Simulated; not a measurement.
# The vacancy V_Al in AlN (F-43m) at charge +1

One charge state (+1) of a vacancy in AlN (F-43m), run in a cell of 54 host atoms with 1 Al taken out.

Method: plane-wave PAW DFT, r2SCAN; relaxation and single points of a defect supercell at fixed charge in a uniform background.

**1. The structure**

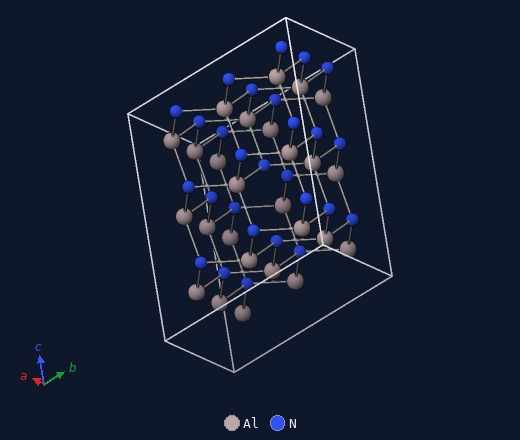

The cell as given, slightly off an axis (aluminium light grey, nitrogen blue).

The cell holds 53 atoms: 26 Al and 27 N. Its edges and angles: a = 9.408 Å, b = 9.408 Å, c = 9.408 Å, α = 60.0°, β = 60.0°, γ = 60.0°. It derives from AlN (space group F-43m). Nearest the centre at fractional (0.333, 0.667, 0.667): N18 at 1.92 Å, N35 at 1.92 Å, N34 at 1.92 Å, N30 at 1.92 Å, Al23 at 3.14 Å, Al31 at 3.14 Å, Al5 at 3.14 Å, Al13 at 3.14 Å. The cell carries charge +1.

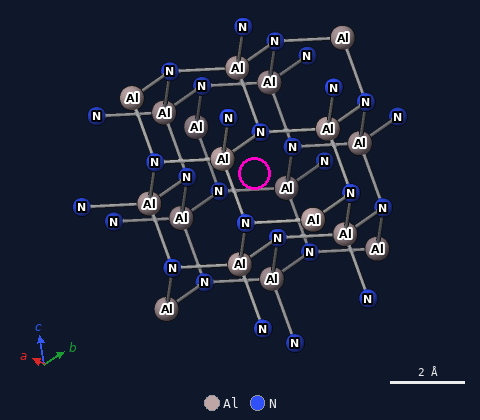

The atoms within 5 Å of the centre. A ring marks the centre wherever it is empty.

Coordinates:

```xyz
53
Lattice="0.0000 6.6525 6.6525 6.6525 0.0000 6.6525 6.6525 6.6525 0.0000" Properties=species:S:1:pos:R:3 pbc="T T T"
Al    0.0000    0.0000    0.0000
N     1.1088    1.1088    1.1088
Al    2.2175    2.2175    0.0000
N     3.3263    3.3263    1.1088
Al    4.4350    4.4350    0.0000
N     5.5438    5.5438    1.1088
Al    2.2175    0.0000    2.2175
N     3.3263    1.1088    3.3263
Al    4.4350    2.2175    2.2175
N     5.5438    3.3263    3.3263
Al    6.6525    4.4350    2.2175
N     7.7613    5.5438    3.3263
Al    4.4350    0.0000    4.4350
N     5.5438    1.1088    5.5438
Al    6.6525    2.2175    4.4350
N     7.7613    3.3263    5.5438
Al    8.8700    4.4350    4.4350
N     9.9788    5.5438    5.5438
Al    0.0000    2.2175    2.2175
N     1.1088    3.3263    3.3263
Al    2.2175    4.4350    2.2175
N     3.3263    5.5438    3.3263
Al    4.4350    6.6525    2.2175
N     5.5438    7.7613    3.3263
Al    2.2175    2.2175    4.4350
N     3.3263    3.3263    5.5438
Al    4.4350    4.4350    4.4350
N     5.5438    5.5438    5.5438
Al    6.6525    6.6525    4.4350
N     7.7613    7.7613    5.5438
Al    4.4350    2.2175    6.6525
N     5.5438    3.3263    7.7613
Al    6.6525    4.4350    6.6525
N     7.7613    5.5438    7.7613
N     9.9788    7.7613    7.7613
Al    0.0000    4.4350    4.4350
N     1.1088    5.5438    5.5438
Al    2.2175    6.6525    4.4350
N     3.3263    7.7613    5.5438
Al    4.4350    8.8700    4.4350
N     5.5438    9.9788    5.5438
Al    2.2175    4.4350    6.6525
N     3.3263    5.5438    7.7613
Al    4.4350    6.6525    6.6525
N     5.5438    7.7613    7.7613
Al    6.6525    8.8700    6.6525
N     7.7613    9.9788    7.7613
Al    4.4350    4.4350    8.8700
N     5.5438    5.5438    9.9788
Al    6.6525    6.6525    8.8700
N     7.7613    7.7613    9.9788
Al    8.8700    8.8700    8.8700
N     9.9788    9.9788    9.9788
```

Known beforehand: the electronic dielectric constant, 4.64, and the static one, 8.51, computed on the host (DFPT, PBEsol, on the r2SCAN cell), and a cell off the functional's own equilibrium shifts the ionic part.

The relaxed host is scaled by +1.5 % along all axes; the dielectric constants are those of the unstrained host.

The cell's shortest repeat is 9.4 Å.

**2. Relaxing the atoms, r2SCAN**

Random displacements of about 0.05 Å break the site symmetry at the start, so that the relaxation can reach a distorted minimum if there is one. Forces are taken at one point at (¼, ¼, ¼). The cell holds 1 electron fewer than the neutral one, with a uniform background that keeps it neutral on the whole.

qp1.relax/input.yaml

```yaml
crystal:
  lattice:
    - [0.0, 2.2175009, 2.2175009]
    - [2.2175009, 0.0, 2.2175009]
    - [2.2175009, 2.2175009, 0.0]
  atoms:
    - { symbol: Al, position: [0.0, 0.0, 0.0] }
    - { symbol: "N", position: [0.25, 0.25, 0.25] }
  supercell: [3, 3, 3]
  defects: [{ vacancy: 34 }]
total_charge: 1
basis:
  ecutwfc: 500
  xc_grid: 2
hamiltonian:
  xc: r2scan
  pseudopotentials: { kind: paw, paw: { folder: soft_1 } }
kpoints:
  mp_grid: { grid: [1, 1, 1], shift: [0.25, 0.25, 0.25] }
scf:
  occupations: { method: fixed }
  max_iter: 80
output:
  forces: true
  charged_corrections: { epsilon: 4.64, static_epsilon: 8.51 }
relax:
  f_tol: 0.02
  max_steps: 80
  random_displacement: { amplitude: 0.05, seed: 6153 }
checkpoint:
  write: "../qp1.relax.run"
  compress: false
  write_wavefunctions: true
  write_every: 100000
```

Run with:

```
> dft run input.yaml --threads 8 --pin off --max-ram 15073MiB --backend cpu --events-out ev --progress --plain --runs-dir out
```

Numbers of over 12 decimals in the logs are rounded to 6 here.

Log:

```text
[... repeated set-up lines and file paths are left out, and long positions are rounded to six places ...]
Engine: dft, x86_64-unknown-linux-gnu
Pseudopotentials: kind: paw
Pseudopotential: Al, paw, valence charge 3, recommended cutoff 500 eV (meta_gga), soft_1/Al.paw
Pseudopotential: N, paw, valence charge 5, recommended cutoff 500 eV (meta_gga), soft_1/N.paw
Functional definition: r2SCAN
  parameter k0 = 0.174
  parameter k1 = 0.065
  parameter a1 = 4.9479
  exchange = r2scan_x(k0 = k0, k1 = k1, a1 = a1)
  correlation = r2scan_c
Crystal: 53 atoms, lattice volume = 588.824 Å³
Basis set: ecut = 500 eV, 15065 PW (Γ), exchange–correlation on 144×144×144 points (8 copies of the dense FFT grid, shifted against one another)
Bands: 159, of which v1, the nominal top of the filled ones, is band 106 counted from 1 (105 counted from 0)
Symmetry: 1 space group operations
k-points: 1
Non-local potential: Al, projectors of the file, l = 0: 2, l = 1: 2, l = 2: 1
Non-local potential: N, projectors of the file, l = 0: 2, l = 1: 2, l = 2: 1
PAW form: soft (Blöchl's): semilocal exchange-correlation on the pseudo side does not see the compensation charge
PAW frozen core: Al, regenerated for the run's functional (the file was generated under x = pbe(κ = 0.804, μ = 0.219515), c = pbe(β = 0.066725))
PAW frozen core: N, regenerated for the run's functional (the file was generated under x = pbe(κ = 0.804, μ = 0.219515), c = pbe(β = 0.066725))
PAW one-centre angular grid: Al, 302 points (default); XC on 160 Gauss nodes
PAW one-centre angular grid: N, 302 points (default); XC on 160 Gauss nodes
Initial density: superposition of atomic densities (chi_scale 0.1, normalization cell, long waves kept (reshape's long-wave potential 0.13 eV rms))
Initial wavefunctions: pseudopotential atomic-orbital guess
Functional: x = r2scan, c = r2scan; τ floored in thin density (d = 2e-4 eV/Å³)
SCF iter   1: F=—  HF=-24546.816893 eV  |F-HF|=—  |Δ(HF+E_count)|=         —  Δρ=1.35e-1  dr2=1.36e2  dr2_τ=1.35e1  ethr=3.10e-3  ⟨swp⟩=4.0  Hψ=518  notcnv=0  defer=51
preconditioner: auto → Resta (q_TF=auto, 2.301 Å⁻¹)  ε∞=3.3  [insulator: Δε(μ)=0.104 eV  Ē_g=14.566 eV  n_scr=112 (ndim 8)  ℏωp=22.3 eV  f_vac=0.000  ε∞_Penn≈3.3]
SCF iter   2: F=—  HF=-24519.992265 eV  |F-HF|=—  |Δ(HF+E_count)|=    2.68e1  Δρ=8.03e-2  dr2=6.04e1  dr2_τ=6.00e0  ethr=3.10e-3  ⟨swp⟩=3.0  Hψ=316  notcnv=0  defer=51
SCF iter   3: F=—  HF=-24524.464124 eV  |F-HF|=—  |Δ(HF+E_count)|=    4.47e0  Δρ=6.61e-2  dr2=3.53e1  dr2_τ=4.08e0  ethr=3.10e-3  ⟨swp⟩=3.0  Hψ=357  notcnv=0  defer=51
SCF iter   4: F=—  HF=-24519.223561 eV  |F-HF|=—  |Δ(HF+E_count)|=    5.24e0  Δρ=3.72e-2  dr2=1.21e1  dr2_τ=3.66e-1  ethr=3.10e-3  ⟨swp⟩=2.0  Hψ=275  notcnv=0  defer=51
SCF iter   5: F=—  HF=-24521.216469 eV  |F-HF|=—  |Δ(HF+E_count)|=    1.99e0  Δρ=5.21e-2  dr2=2.61e1  dr2_τ=1.24e0  ethr=3.10e-3  ⟨swp⟩=3.0  Hψ=252  notcnv=0  defer=51
SCF iter   6: F=—  HF=-24520.277060 eV  |F-HF|=—  |Δ(HF+E_count)|=   9.39e-1  Δρ=4.75e-2  dr2=2.44e1  dr2_τ=6.40e-1  ethr=3.10e-3  ⟨swp⟩=2.0  Hψ=168  notcnv=0  defer=51
SCF iter   7: F=—  HF=-24518.640138 eV  |F-HF|=—  |Δ(HF+E_count)|=    1.64e0  Δρ=3.00e-2  dr2=9.25e0  dr2_τ=3.05e-1  ethr=3.10e-3  ⟨swp⟩=2.0  Hψ=169  notcnv=0  defer=50
SCF iter   8: F=—  HF=-24518.029432 eV  |F-HF|=—  |Δ(HF+E_count)|=   6.11e-1  Δρ=2.42e-2  dr2=5.75e0  dr2_τ=2.43e-1  ethr=3.10e-3  ⟨swp⟩=2.0  Hψ=114  notcnv=0  defer=47
SCF iter   9: F=—  HF=-24518.007610 eV  |F-HF|=—  |Δ(HF+E_count)|=   2.18e-2  Δρ=1.74e-2  dr2=2.96e0  dr2_τ=1.89e-1  ethr=2.71e-3  ⟨swp⟩=1.0  Hψ=112  notcnv=0  defer=47
SCF iter  10: F=—  HF=-24517.948044 eV  |F-HF|=—  |Δ(HF+E_count)|=   5.96e-2  Δρ=1.70e-2  dr2=2.76e0  dr2_τ=3.44e-2  ethr=1.40e-3  ⟨swp⟩=1.0  Hψ=112  notcnv=0  defer=47
SCF iter  11: F=—  HF=-24518.122457 eV  |F-HF|=—  |Δ(HF+E_count)|=   1.74e-1  Δρ=3.24e-2  dr2=1.14e1  dr2_τ=4.42e-1  ethr=1.30e-3  ⟨swp⟩=1.0  Hψ=112  notcnv=0  defer=47  recentre
SCF iter  12: F=—  HF=-24517.989941 eV  |F-HF|=—  |Δ(HF+E_count)|=   1.33e-1  Δρ=2.38e-2  dr2=5.35e0  dr2_τ=1.91e-1  ethr=1.30e-3  ⟨swp⟩=1.0  Hψ=167  notcnv=0  defer=47
SCF iter  13: F=—  HF=-24517.934432 eV  |F-HF|=—  |Δ(HF+E_count)|=   5.55e-2  Δρ=1.44e-2  dr2=1.90e0  dr2_τ=1.51e-1  ethr=1.30e-3  ⟨swp⟩=1.0  Hψ=112  notcnv=0  defer=47
SCF iter  14: F=—  HF=-24517.924282 eV  |F-HF|=—  |Δ(HF+E_count)|=   1.02e-2  Δρ=1.06e-2  dr2=1.02e0  dr2_τ=1.59e-2  ethr=8.95e-4  ⟨swp⟩=1.0  Hψ=112  notcnv=0  defer=47
SCF iter  15: F=—  HF=-24517.906786 eV  |F-HF|=—  |Δ(HF+E_count)|=   1.75e-2  Δρ=7.81e-3  dr2=5.03e-1  dr2_τ=1.23e-2  ethr=4.81e-4  ⟨swp⟩=1.0  Hψ=112  notcnv=0  defer=47
SCF iter  16: F=—  HF=-24517.902588 eV  |F-HF|=—  |Δ(HF+E_count)|=   4.20e-3  Δρ=3.61e-3  dr2=7.32e-2  dr2_τ=2.07e-3  ethr=2.37e-4  ⟨swp⟩=1.0  Hψ=112  notcnv=0  defer=47
SCF iter  17: F=—  HF=-24517.913458 eV  |F-HF|=—  |Δ(HF+E_count)|=   1.09e-2  Δρ=1.64e-2  dr2=2.48e0  dr2_τ=7.84e-2  ethr=3.45e-5  ⟨swp⟩=2.0  Hψ=113  notcnv=0  defer=47  recentre
SCF iter  18: F=—  HF=-24517.906887 eV  |F-HF|=—  |Δ(HF+E_count)|=   6.57e-3  Δρ=9.68e-3  dr2=8.39e-1  dr2_τ=2.68e-2  ethr=3.45e-5  ⟨swp⟩=2.0  Hψ=113  notcnv=0  defer=47
SCF iter  19: F=—  HF=-24517.904065 eV  |F-HF|=—  |Δ(HF+E_count)|=   2.82e-3  Δρ=1.07e-2  dr2=1.06e0  dr2_τ=3.63e-2  ethr=3.45e-5  ⟨swp⟩=2.0  Hψ=113  notcnv=0  defer=47
SCF iter  20: F=—  HF=-24517.901633 eV  |F-HF|=—  |Δ(HF+E_count)|=   2.43e-3  Δρ=5.30e-3  dr2=2.53e-1  dr2_τ=2.24e-2  ethr=3.45e-5  ⟨swp⟩=1.0  Hψ=112  notcnv=0  defer=47
SCF iter  21: F=—  HF=-24517.901239 eV  |F-HF|=—  |Δ(HF+E_count)|=   3.94e-4  Δρ=5.57e-3  dr2=2.93e-1  dr2_τ=3.15e-3  ethr=3.45e-5  ⟨swp⟩=1.0  Hψ=112  notcnv=0  defer=47
SCF iter  22: F=—  HF=-24517.900252 eV  |F-HF|=—  |Δ(HF+E_count)|=   9.87e-4  Δρ=3.05e-3  dr2=7.89e-2  dr2_τ=9.74e-4  ethr=3.45e-5  ⟨swp⟩=1.0  Hψ=112  notcnv=0  defer=47
SCF iter  23: F=—  HF=-24517.900023 eV  |F-HF|=—  |Δ(HF+E_count)|=   2.29e-4  Δρ=2.06e-3  dr2=3.25e-2  dr2_τ=6.87e-4  ethr=3.45e-5  ⟨swp⟩=1.0  Hψ=112  notcnv=0  defer=47
SCF iter  24: F=—  HF=-24517.899552 eV  |F-HF|=—  |Δ(HF+E_count)|=   4.71e-4  Δρ=1.32e-3  dr2=1.41e-2  dr2_τ=3.43e-4  ethr=1.53e-5  ⟨swp⟩=1.0  Hψ=112  notcnv=0  defer=47
SCF iter  25: F=—  HF=-24517.900282 eV  |F-HF|=—  |Δ(HF+E_count)|=   7.30e-4  Δρ=8.94e-3  dr2=7.41e-1  dr2_τ=2.34e-2  ethr=6.64e-6  ⟨swp⟩=1.0  Hψ=112  notcnv=0  defer=47  recentre
SCF iter  26: F=—  HF=-24517.900998 eV  |F-HF|=—  |Δ(HF+E_count)|=   7.17e-4  Δρ=5.02e-3  dr2=2.23e-1  dr2_τ=7.21e-3  ethr=6.64e-6  ⟨swp⟩=1.0  Hψ=112  notcnv=0  defer=47
[...]
SCF iter   4: F=—  HF=-24520.917894 eV  |F-HF|=—  |Δ(HF+E_count)|=   1.08e-3  Δρ=3.79e-3  dr2=1.47e-1  dr2_τ=3.41e-3  ethr=3.83e-5  ⟨swp⟩=1.0  Hψ=112  notcnv=0  defer=47
SCF iter   5: F=—  HF=-24520.917227 eV  |F-HF|=—  |Δ(HF+E_count)|=   6.67e-4  Δρ=3.44e-3  dr2=1.22e-1  dr2_τ=4.97e-3  ethr=3.83e-5  ⟨swp⟩=1.0  Hψ=112  notcnv=0  defer=47
SCF iter   6: F=—  HF=-24520.916435 eV  |F-HF|=—  |Δ(HF+E_count)|=   7.92e-4  Δρ=2.02e-3  dr2=4.19e-2  dr2_τ=5.81e-4  ethr=3.83e-5  ⟨swp⟩=1.0  Hψ=112  notcnv=0  defer=47
SCF iter   7: F=—  HF=-24520.916373 eV  |F-HF|=—  |Δ(HF+E_count)|=   6.14e-5  Δρ=1.46e-3  dr2=2.18e-2  dr2_τ=9.68e-4  ethr=1.98e-5  ⟨swp⟩=1.0  Hψ=112  notcnv=0  defer=47
SCF iter   8: F=—  HF=-24520.916287 eV  |F-HF|=—  |Δ(HF+E_count)|=   8.64e-5  Δρ=1.14e-3  dr2=1.35e-2  dr2_τ=8.82e-5  ethr=1.03e-5  ⟨swp⟩=1.0  Hψ=112  notcnv=0  defer=47
SCF iter   9: F=—  HF=-24520.916209 eV  |F-HF|=—  |Δ(HF+E_count)|=   7.82e-5  Δρ=6.97e-4  dr2=5.01e-3  dr2_τ=6.46e-5  ethr=6.35e-6  ⟨swp⟩=1.0  Hψ=112  notcnv=0  defer=47
SCF iter  10: F=—  HF=-24520.916189 eV  |F-HF|=—  |Δ(HF+E_count)|=   1.95e-5  Δρ=7.20e-5  dr2=5.17e-5  dr2_τ=1.02e-6  ethr=2.36e-6  ⟨swp⟩=1.0  Hψ=112  notcnv=0  defer=47
SCF iter  11: F=—  HF=-24520.915925 eV  |F-HF|=—  |Δ(HF+E_count)|=   2.64e-4  Δρ=4.56e-5  dr2=2.10e-5  dr2_τ=5.45e-7  ethr=2.44e-8  ⟨swp⟩=1.0  Hψ=112  notcnv=0  defer=47
SCF iter  12: F=—  HF=-24520.915925 eV  |F-HF|=—  |Δ(HF+E_count)|=   4.35e-7  Δρ=7.23e-5  dr2=5.36e-5  dr2_τ=1.98e-6  ethr=9.91e-9  ⟨swp⟩=1.0  Hψ=112  notcnv=0  defer=47  recentre
SCF iter  13: F=—  HF=-24520.915925 eV  |F-HF|=—  |Δ(HF+E_count)|=   5.13e-7  Δρ=2.48e-5  dr2=6.20e-6  dr2_τ=1.11e-7  ethr=9.91e-9  ⟨swp⟩=1.0  Hψ=112  notcnv=0  defer=47
SCF iter  14: F=—  HF=-24520.915925 eV  |F-HF|=—  |Δ(HF+E_count)|=   4.58e-8  Δρ=6.19e-6  dr2=3.89e-7  dr2_τ=1.85e-9  ethr=2.92e-9  ⟨swp⟩=1.0  Hψ=112  notcnv=0  defer=47
SCF iter  15: F=—  HF=-24520.915925 eV  |F-HF|=—  |Δ(HF+E_count)|=  6.26e-10  Δρ=5.38e-6  dr2=2.90e-7  dr2_τ=1.12e-8  ethr=1.83e-10  ⟨swp⟩=1.0  Hψ=112  notcnv=0  defer=47
SCF iter  16: F=-24520.915925 eV  HF=-24520.915925 eV  |F-HF|=5.48e-8  |Δ(HF+E_count)|=  8.91e-10  Δρ=2.48e-6  dr2=6.43e-8  dr2_τ=5.54e-9  ethr=4.72e-11  ⟨swp⟩=1.0  Hψ=275  notcnv=0
SCF 8 converged in 16 iterations: F = -24520.915925 eV  dr2 = 6.43e-8
relax step   8: F+E_penalty+E_count = -24520.91592466 eV  Δ(F+E_penalty+E_count) = -5.137e-5 eV  max|allowed force component| = 5.232e-3 eV/Å  Δτ_max = 0.0019 Å  (16 SCF iters, accepted)
NSCF: frozen V_eff on 1 k-points
the band table was solved once a step of the walk had ended and its energy, with any forces and stress, was formed, with the checks that follow a solve (938 applications of the Hamiltonian). They found nothing against the state; [...]
iter 1 solved again at ethr=2.89e-11 eV; its pass at ethr=3.10e-3 eV (dr2=6.12e-8 eV) is discarded
SCF iter   1: F=—  HF=-24520.915925 eV  |F-HF|=—  |Δ(HF+E_count)|=         —  Δρ=2.49e-6  dr2=6.43e-8  dr2_τ=5.54e-9  ethr=2.89e-11  ⟨swp⟩=1.0  Hψ=442  notcnv=0
SCF iter   2: F=—  HF=-24520.915925 eV  |F-HF|=—  |Δ(HF+E_count)|=   2.70e-7  Δρ=5.41e-5  dr2=3.07e-5  dr2_τ=1.06e-6  ethr=2.89e-11  ⟨swp⟩=4.0  Hψ=374  notcnv=0  recentre
SCF iter   3: F=—  HF=-24520.915925 eV  |F-HF|=—  |Δ(HF+E_count)|=   2.67e-7  Δρ=7.03e-6  dr2=5.15e-7  dr2_τ=1.88e-8  ethr=2.89e-11  ⟨swp⟩=2.0  Hψ=192  notcnv=0
SCF iter   4: F=-24520.915925 eV  HF=-24520.915925 eV  |F-HF|=4.23e-9  |Δ(HF+E_count)|=   3.70e-9  Δρ=8.01e-7  dr2=5.71e-9  dr2_τ=2.26e-10  ethr=2.89e-11  ⟨swp⟩=1.0  Hψ=275  notcnv=0
SCF 9 converged in 4 iterations: F = -24520.915925 eV  dr2 = 5.71e-9
NSCF: frozen V_eff on 1 k-points
the band table was solved once a step of the walk had ended and its energy, with any forces and stress, was formed, with the checks that follow a solve (638 applications of the Hamiltonian). They found nothing against the state; [...]
SCF converged after 4 iterations
Free energy (F): -24520.915925 eV
Harris-Foulkes:  -24520.915925 eV  (|F-HF|=4.23e-9)
Internal energy: -24520.915925 eV  (E = F + TS)
E sigma→0 (E₀):  -24520.915925 eV
Fermi energy:    6.465019 eV
--- Per-component energies (eV) ---
  E_band       = 143.358914
  E_kinetic    = 4163.805092
  E_local      = -6043.348444  (includes V_loc(G=0)·N_el)
  E_nonlocal   = 1161.284043
  E_hartree    = 2225.122948
  E_xc         = -2531.119222
  E_vxc        = -3106.239410  (∫ρ·V_xc dr)
  E_paw        = -15850.288908  (= ΣΔE_a)
  E_vpaw       = -650.269858  (= ΣTr[D̂ρ^β])
  E_aug_tail   = 0.000268  (compensation charges beyond the density's cutoff)
  E_vtau       = 167.881359  (kinetic-family band-sum trace: ∫τ·v_τ [+ j·A + Jᵃ·Aᵃ] dr)
  E_ewald      = -7644.010640
  E_core_change = -2.361060  (= ΣΔE_core)
  E_smearing   = -0.000000  (= −TS)
  E_closure    = 0.000000  (closes the sum)
  E_deformation_potential = 16.023672  (in the stress; not in F)
  Σ components = -24520.915925   (vs F -24520.915925, Δ=0.00e0)
--- Forces (eV/Å), atoms counted from 1 ---
  atom   1  Al     0.00138604    -0.00159799     0.00036561
  atom   2  N     -0.00013151    -0.00128700    -0.00007919
  [... 2 atoms left out ...]
  atom   5  Al     0.00005506     0.00033389     0.00117323
  [... 7 atoms left out ...]
  atom  13  Al     0.00170275     0.00077534     0.00047704
  [... 4 atoms left out ...]
  atom  18  N      0.00119109    -0.00325285    -0.00242313
  [... 4 atoms left out ...]
  atom  23  Al    -0.00133299     0.00097376     0.00032072
  [... 1 atom left out ...]
  atom  25  Al    -0.00538664     0.00181950     0.00013889
  [... 4 atoms left out ...]
  atom  30  N     -0.00040899    -0.00069695     0.00170803
  atom  31  Al     0.00011399     0.00136967     0.00091989
  [... 2 atoms left out ...]
  atom  34  N      0.00260334     0.00019607     0.00028273
  atom  35  N     -0.00026442    -0.00046694     0.00331265
  [... 16 atoms left out ...]
  atom  52  Al    -0.00239141    -0.00168726    -0.00113526
  [... 1 atom left out ...]
  max |Σ_I F_I| component: 2.19e-2 eV/Å
--- Charged-cell corrections in eV (Makov–Payne, q = +1.000 e, ε = 8.510) ---
  F (periodic)     = -24520.915925  (uncorrected; the corrections below are reported, never added to it)
  E_corr1          = +0.291544  (monopole, q²α_M/2εL)
  F Makov-Payne    = -24520.624381  (F + E_corr1; no measured alignment; for a localised charge, not one spread in a band: unchecked)
  no potential alignment in this run, which stands beside a crystal: run the host's input off dft write-host-input, and read the two finished runs by dft place-levels (neither reads a slab, a wire or a sheet, whose cell leaves a vacuum)
--- Band table (eV) ---
  k-point 0: bands = ["-9.5073", "-8.8318", "-8.5004", "-8.4671", [... 151 left out ...] "16.8111", "17.0387", "17.0560", "17.1111"]
--- Relaxed structure (8 steps of the walk, 8 accepted, 0 SCFs on fresh bases) ---
  F+E_penalty+E_count = -24520.91592466 eV   max|allowed force component| = 5.232e-3 eV/Å
  atoms:
    - { symbol: Al, position: [-0.001122, 0.000840, 0.000579] }
    - { symbol: N, position: [0.083325, 0.083553, 0.084029] }
    [... 2 atoms left out ...]
    - { symbol: Al, position: [0.000944, 0.004433, 0.665010] }
    [... 7 atoms left out ...]
    - { symbol: Al, position: [0.002998, 0.663353, 0.005587] }
    [... 4 atoms left out ...]
    - { symbol: N, position: [0.047856, 0.762748, 0.764544] }
    [... 4 atoms left out ...]
    - { symbol: Al, position: [0.327972, 0.004793, 0.663859] }
    [... 1 atom left out ...]
    - { symbol: Al, position: [0.329732, 0.332764, 0.005477] }
    [... 4 atoms left out ...]
    - { symbol: N, position: [0.430065, 0.366389, 0.765416] }
    - { symbol: Al, position: [0.330446, 0.667020, 0.002915] }
    [... 2 atoms left out ...]
    - { symbol: N, position: [0.431905, 0.764586, 0.372626] }
    - { symbol: N, position: [0.425369, 0.767992, 0.763138] }
    [... 16 atoms left out ...]
    - { symbol: Al, position: [0.667360, 0.667578, 0.666313] }
    [... 1 atom left out ...]
```

Wall time 86 s (8 threads of AMD EPYC 7R43, shared host); peak memory 1.3 GiB; 10 min of CPU time.

[end of part 1 of 2]

[Logs are printed without paths, hosts, clocks, repeated set-up lines and the standing remarks that a program may print on its own settings, such as how far it seeks lower states.]

[Hosts, paths, dates, database ids (printed as entryN), source tags and the programs' standing remarks are cut or masked in the printed files.]

[A defect's name tells the site on which it was built; relaxed atoms can leave that site.]

[For some hosts the program warned that the k-mesh of the response run may be too coarse for force constants and the static dielectric constant; such warnings are not shown here.]
